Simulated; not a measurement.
# Al2Cu6Cl: single-point calculation (part 1 of 2)

The run: single-point calculation of Al2Cu6Cl (slab, 9 atoms in the cell). Method and program: DFT PBE+D3(BJ), scalar-relativistic, plane waves, PAW, PAW set soft_1, no spin polarisation.

The structure derives from a Materials Project entry. Figures and captions count atoms from 1; the log counts them from 0 in places.

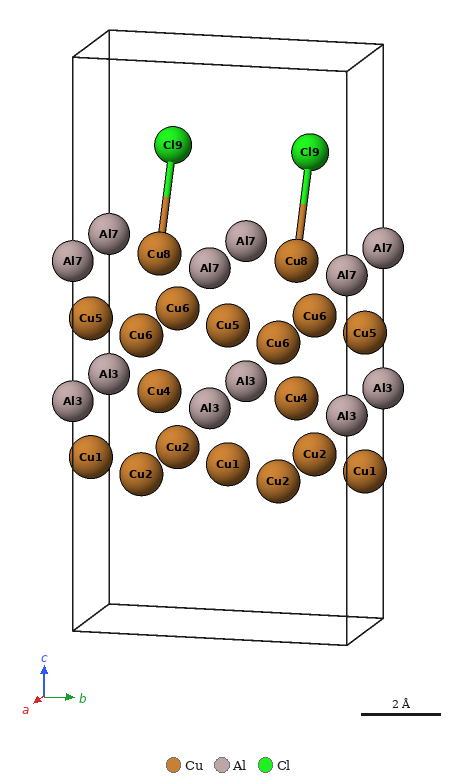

Figure 1. The structure (ball-and-stick view of the 1 × 2 repeat of the cell, with the vacuum cut short, seen slightly off an axis; atoms are numbered from 1 in the order of the input).

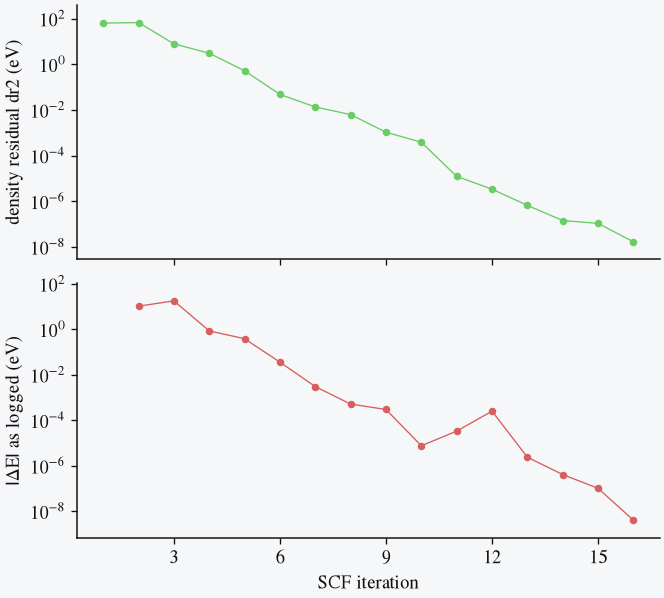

Figure 2. Convergence of the self-consistent field: density residual dr2 and size of the energy change against the SCF iteration. The residual falls almost steadily, with no more than small rises.

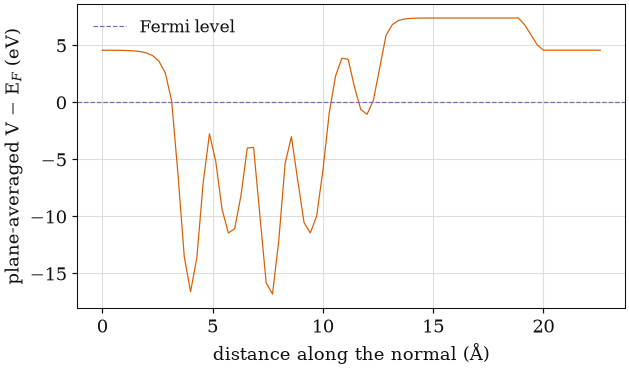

Figure 3. Plane average of the electrostatic potential energy of an electron across the cell, from the Fermi level. The vacuum level lies 7.39 eV above the Fermi level on the upper side and 4.56 eV on the lower.

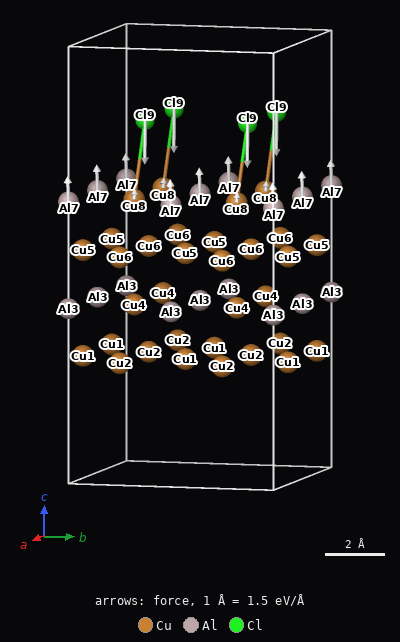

Figure 4. Forces on the atoms as white arrows (ball-and-stick view of the 2 × 2 repeat of the cell, with the vacuum cut short, seen slightly off an axis; atoms are numbered from 1 in the order of the input); the smallest are left out. The largest act on Cl9 (2.27 eV/Å); Al7 (1.37 eV/Å). The geometry is not a stationary point of this energy.

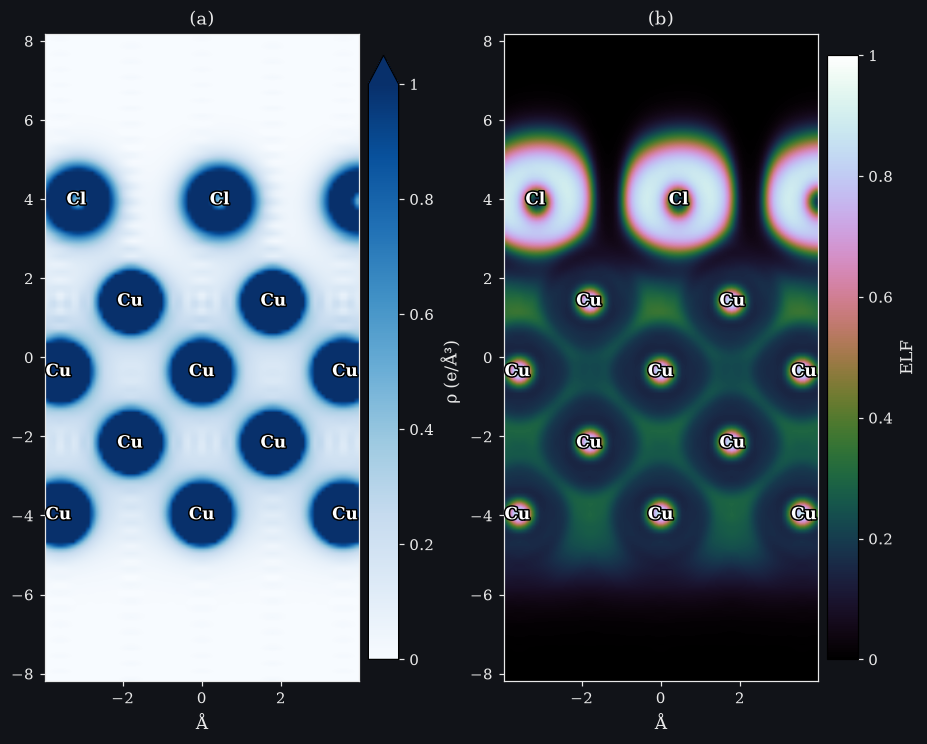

Figure 5. (a) valence charge density (pseudo); (b) electron localisation function on the (010) plane of the calculation cell, a cut from vacuum to vacuum. Cu–Cl (2.90 Å): ρ at the midpoint is about 0.17 e/Å³; the ELF peaks at about 0.80 in the valence shell of Cl, 0.8 Å from its nucleus, and drops to about 0.10 between the two atoms (a polar contact without a shared pair, in a metal). The density dies away to nearly zero in the vacuum. The strong features right at Cu lie inside the PAW spheres (semicore, d or f shells) and say nothing about bonding. The fields are those of the smooth PAW valence density.

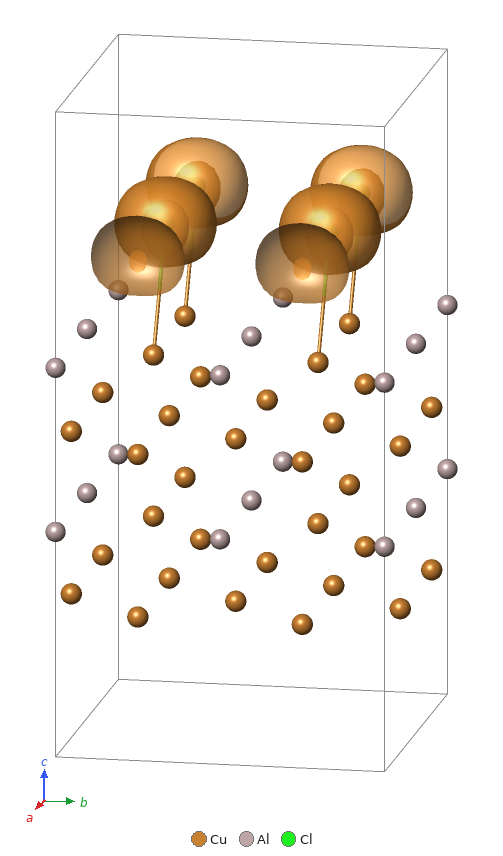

Figure 6. Isosurface of the electron localisation function at 0.8 (orange), seen slightly off an axis. Only the valence region is drawn (cores and ρ < 0.01 e/Å³ removed). Sticks mark near contacts. Counts are for one cell; the picture repeats the cell along the surface. Along the contacts the grid gives the following. Al–Cu (2.56 Å): the ELF is about 0.40 at the midpoint (no shared electron pair). Cu–Cl (2.90 Å): the ELF peaks at about 0.80 in the valence shell of Cl, 0.8 Å from its nucleus, and drops to about 0.10 between the two atoms; a polar contact without a shared pair, in a metal.

The input that produced these results follows, with the program's output.

The input
```yaml
crystal:
  lattice:
    - [3.6239330639, 0.0, 0.0]
    - [0.0, 3.6239330639, 0.0]
    - [0.0, 0.0, 22.8658970309]
  atoms:
    - { symbol: Cu, position: [0.5, 0.0, 0.1749330015] }
    - { symbol: Cu, position: [0.0, 0.5, 0.1749330015] }
    - { symbol: Al, position: [0.0, 0.0, 0.2541761875] }
    - { symbol: Cu, position: [0.5, 0.5, 0.2541761875] }
    - { symbol: Cu, position: [0.5, 0.0, 0.3332094756] }
    - { symbol: Cu, position: [0.0, 0.5, 0.3332094756] }
    - { symbol: Al, position: [0.0, 0.0, 0.4139744449] }
    - { symbol: Cu, position: [0.5, 0.5, 0.4111126115] }
    - { symbol: Cl, position: [0.125, 0.5, 0.5233075709] }
basis:
  ecutwfc: 420
kpoints:
  mp_grid: { grid: [7, 7, 1] }
hamiltonian:
  xc: pbe
  pseudopotentials: { kind: paw, paw: { folder: soft_1 } }
  dispersion: d3bj
scf:
  occupations: { method: gaussian, width: 0.1 }
output:
  forces: true
  eigenvalues: true
  write_density: true
  write_potential: true
  elf: true
  volumetric_format: npy
efield:
  axis: 3
  dipole_correction: true
  ramp_width: 0.04
```

Command:
```bash
dft run input.yaml --threads 1 --pin off --max-ram 3072MiB --backend cpu --events-out ev --progress --plain --runs-dir out
```

Output
```
Engine: dft, x86_64-unknown-linux-gnu
Pseudopotentials: kind: paw
Pseudopotential: Cu, paw, valence charge 19, recommended cutoff 420 eV (normal), [file]
Pseudopotential: Al, paw, valence charge 3, recommended cutoff 420 eV (normal), [file]
Pseudopotential: Cl, paw, valence charge 7, recommended cutoff 420 eV (normal), [file]
Functional definition: PBE
  parameter kappa = 0.804
  parameter beta = 0.06672455060314922
  exchange = pbe_x(kappa = kappa, mu = beta*pi^2/3)
  correlation = pbe_c(beta = beta)
Crystal: 9 atoms, lattice volume = 300.295 Å³
Basis set: ecut = 420 eV, 5821 PW (Γ), exchange–correlation on 50×50×320 points (8 copies of the dense FFT grid, shifted against one another)
Bands: 77, of which v1, the nominal top of the filled ones, is band 64 counted from 1 (63 counted from 0)
Symmetry: 2 space group operations
Space group: Pm (ITA 6), of the structure as read, at distance tolerance 6.7e-5 Å
k-points: 16 of 49 (time reversal used)
Non-local potential: Cu, projectors of the file, l = 0: 3, l = 1: 2, l = 2: 3, l = 3: 1
Non-local potential: Al, projectors of the file, l = 0: 2, l = 1: 2, l = 2: 1
Non-local potential: Cl, projectors of the file, l = 0: 2, l = 1: 2, l = 2: 1
PAW form: soft (Blöchl's): semilocal exchange-correlation on the pseudo side does not see the compensation charge
PAW one-centre angular grid: Cu, 590 points (default); XC on 64 Gauss nodes
PAW one-centre angular grid: Al, 110 points (default); XC on 64 Gauss nodes
PAW one-centre angular grid: Cl, 110 points (default); XC on 64 Gauss nodes
Initial density: superposition of atomic densities (neutral atoms: chi_scale 0, normalization atom)
Initial wavefunctions: pseudopotential atomic-orbital guess
Functional: x = pbe(κ = 0.804, μ = 0.2195149727645171), c = pbe(β = 0.06672455060314922)
```

Time and hardware: the PBE+D3(BJ) single point behind this (9 atoms in its input) took 52 s on one thread of Intel Xeon Platinum 8488C (Sapphire Rapids), with a peak memory of 0.64 GiB. The host was shared with other jobs. The program was a development build.
